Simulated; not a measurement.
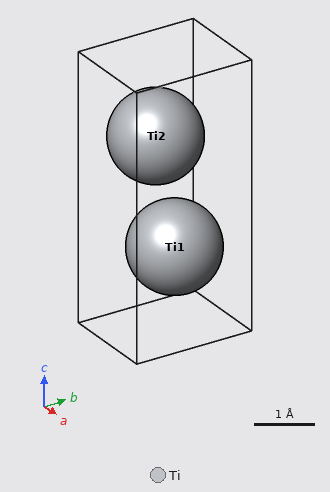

*The structure as given in the input (spheres-only view of the cell of the calculation, seen slightly off an axis; atoms are numbered from 1 in the order of the input).*

# Run report: Ti, single-point calculation

Ti (P6₃/mmc, 2 atoms in the cell), computed with DFT PBE, scalar-relativistic, plane waves, PAW, no spin polarisation.

The structure derives from an entry of the Crystallography Open Database. Figures and captions count atoms from 1; the log counts them from 0 in places.

### The input
```yaml
crystal:
  lattice:
    - [2.9499978604, 0.0, 0.0]
    - [-1.4749989302, 2.5547730882, 0.0]
    - [0.0, 0.0, 4.686]
  atoms:
    - { symbol: Ti, position: [0.3333333333, 0.6666666667, 0.25] }
    - { symbol: Ti, position: [0.6666666667, 0.3333333333, 0.75] }
basis:
  ecutwfc: 420
kpoints:
  mp_grid: { grid: [9, 9, 4] }
hamiltonian:
  xc: pbe
scf:
  occupations: { method: gaussian, width: 0.1 }
output:
  forces: true
  stress: true
  eigenvalues: true
```

Hardware: 8 threads of Arm Neoverse N1, 98 GiB of memory available, shared host.

Launched with:
```bash
dft run input.yaml --threads 8 --pin off --max-ram 22528MiB --backend cpu --events-out ev --progress --plain --runs-dir out
```

### Log
```
Engine: dft, aarch64-unknown-linux-gnu
Pseudopotentials: kind: paw
Pseudopotential: Ti, paw, valence charge 12, recommended cutoff 420 eV (normal), Ti.paw
Functional definition: PBE
  parameter kappa = 0.804
  parameter beta = 0.06672455060314922
  exchange = pbe_x(kappa = kappa, mu = beta*pi^2/3)
  correlation = pbe_c(beta = beta)
Crystal: 2 atoms, lattice volume = 35.316 Å³
Basis set: ecut = 420 eV, 687 PW (Γ), exchange–correlation on 40×40×64 points (8 copies of the dense FFT grid, shifted against one another)
Bands: 16, of which v1, the nominal top of the filled ones, is band 12 counted from 1 (11 counted from 0)
Symmetry: 24 space group operations
Space group: P63/mmc (ITA 194), of the structure as read, at distance tolerance 3.3e-5 Å
k-points: 36 of 324
Non-local potential: Ti, projectors of the file, l = 0: 3, l = 1: 2, l = 2: 3, l = 3: 1
PAW form: soft (Blöchl's): semilocal exchange-correlation on the pseudo side does not see the compensation charge
PAW one-centre angular grid: Ti, 590 points (default); XC on 64 Gauss nodes
Initial density: superposition of atomic densities (neutral atoms: chi_scale 0, normalization atom), corrected by the library's trained network
Initial wavefunctions: pseudopotential atomic-orbital guess
Functional: x = pbe(κ = 0.804, μ = 0.2195149727645171), c = pbe(β = 0.06672455060314922)
SCF iter   1: F=—  HF=-4999.345011 eV  |F-HF|=—  |Δ(HF+E_count)|=         —  Δρ=5.13e-3  dr2=4.06e-3  ethr=1.77e-3  ⟨swp⟩=3.6  Hψ=2265  notcnv=0
preconditioner: auto → none  [metal: Δε(μ)=0.064 eV  Ē_g=2.797 eV  σ=0.100 eV  W_gap=0.34  n_scr=8 (ndim 8)  ℏωp=17.7 eV  f_vac=0.000  D(μ)=1.63/eV (n_scr^D=22)  sad-step TF]
SCF iter   2: F=—  HF=-4999.344219 eV  |F-HF|=—  |Δ(HF+E_count)|=   7.93e-4  Δρ=2.65e-3  dr2=1.12e-3  ethr=1.69e-5  ⟨swp⟩=1.0  Hψ=864  notcnv=0
SCF iter   3: F=—  HF=-4999.344417 eV  |F-HF|=—  |Δ(HF+E_count)|=   1.99e-4  Δρ=3.22e-4  dr2=1.36e-5  ethr=4.66e-6  ⟨swp⟩=2.1  Hψ=729  notcnv=0
SCF iter   4: F=—  HF=-4999.344456 eV  |F-HF|=—  |Δ(HF+E_count)|=   3.86e-5  Δρ=5.91e-5  dr2=1.03e-6  ethr=5.68e-8  ⟨swp⟩=2.6  Hψ=976  notcnv=0
iter 5 did not close the SCF: its close was put off for the readings that it lacked (scf_convergence_deferred on its scf_iter line)
SCF iter   5: F=-4999.344456 eV  HF=-4999.344456 eV  |F-HF|=4.11e-9  |Δ(HF+E_count)|=   3.24e-7  Δρ=1.15e-5  dr2=2.87e-8  ethr=4.31e-9  ⟨swp⟩=2.1  Hψ=910  notcnv=0
SCF iter   6: F=-4999.344456 eV  HF=-4999.344456 eV  |F-HF|=5.28e-11  |Δ(HF+E_count)|=   5.04e-9  Δρ=9.52e-7  dr2=1.65e-10  ethr=1.20e-10  ⟨swp⟩=1.6  Hψ=1791  notcnv=0
SCF 1 converged in 6 iterations: F = -4999.344456 eV  dr2 = 1.65e-10
  greatest PAW one-centre occupation: 0.999 electrons in one spin orbital (limit 2), on the Ti atom at site 1 (counted from 0), in its partial waves of l = 0
```

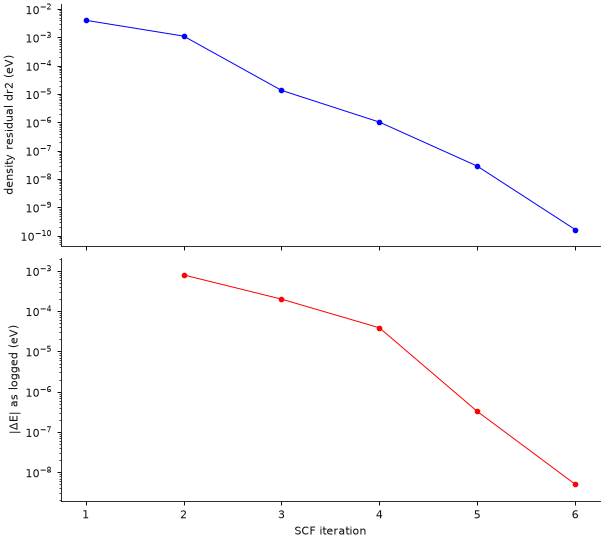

*Convergence of the self-consistent field: density residual dr2 and size of the energy change against the SCF iteration.*

The residual falls at every step.

```
SCF converged after 6 iterations
Free energy (F): -4999.344456 eV
Harris-Foulkes:  -4999.344456 eV  (|F-HF|=5.28e-11)
Internal energy: -4999.336006 eV  (E = F + TS)
E sigma→0 (E₀):  -4999.340231 eV
Entropy (-TS):   -0.008450 eV (-4.225 meV/atom)
Fermi energy:    13.100648 eV
--- Per-component energies (eV) ---
  E_band       = -321.457455
  E_kinetic    = 543.860286
  E_local      = -1643.739382  (includes V_loc(G=0)·N_el)
  E_nonlocal   = 16.027421
  E_hartree    = 673.691154
  E_xc         = -194.658700
  E_vxc        = -243.497820  (∫ρ·V_xc dr)
  E_paw        = -2094.995763  (= ΣΔE_a)
  E_vpaw       = -341.490262  (= ΣTr[D̂ρ^β])
  E_aug_tail   = 0.000249  (compensation charges beyond the density's cutoff)
  E_ewald      = -2299.521270
  E_smearing   = -0.008450  (= −TS)
  E_closure    = -0.000000  (closes the sum)
  Σ components = -4999.344456   (vs F -4999.344456, Δ=0.00e0)
--- Forces (eV/Å), atoms counted from 1 ---
  atom   1  Ti     0.00000000    -0.00000000     0.00000000
  atom   2  Ti     0.00000000     0.00000000     0.00000000
  max |Σ_I F_I| component: 1.11e-16 eV/Å
--- Stress (GPa, compression-positive) ---
       -1.333936      -0.000000       0.000000
        0.000000      -1.333936       0.000000
        0.000000       0.000000      -2.743366
  P = ⅓ Tr σ = -1.8037 GPa (-18.037 kbar)
--- Band table (eV; the first three rows and the last of 36) ---
  k-point 0: bands = ["-43.7169", "-43.5892", "-20.3016", "-19.6896", "-19.6896", "-19.6307", "-19.5947", "-19.5947", "6.9739", "10.4774", "13.8147", "13.8962", "13.8962", "13.9835", "14.3791", "14.3791"]
  k-point 1: bands = ["-43.6984", "-43.6081", "-20.2066", "-19.7324", "-19.6757", "-19.6757", "-19.6086", "-19.6086", "7.4805", "10.1181", "13.2353", "13.7168", "13.7542", "13.7542", "14.1438", "14.1438"]
  k-point 2: bands = ["-43.6534", "-43.6534", "-19.9728", "-19.9728", "-19.6422", "-19.6422", "-19.6422", "-19.6422", "8.8002", "8.8002", "13.1966", "13.1966", "13.8077", "13.8077", "13.8077", "13.8077"]
  k-point 35: bands = ["-43.5765", "-43.5765", "-20.1233", "-20.1233", "-19.9496", "-19.9496", "-19.7206", "-19.7206", "11.9053", "11.9053", "12.0719", "12.0719", "12.8957", "12.8957", "14.7739", "14.7739"]
```

### Key numbers

```csv
quantity,value
outcome,converged
space group (tolerance 0.01 Å),P6₃/mmc (194)
electrons treated,24
free energy,−4999.3445 eV
Fermi energy,13.101 eV
gap on the k-point mesh,none (metallic)
pressure,−1.80 GPa
largest force (length of the vector),under 0.001 eV/Å
wall time,0.6 s (CPU time 2.2 s)
peak memory,0.32 GiB
```
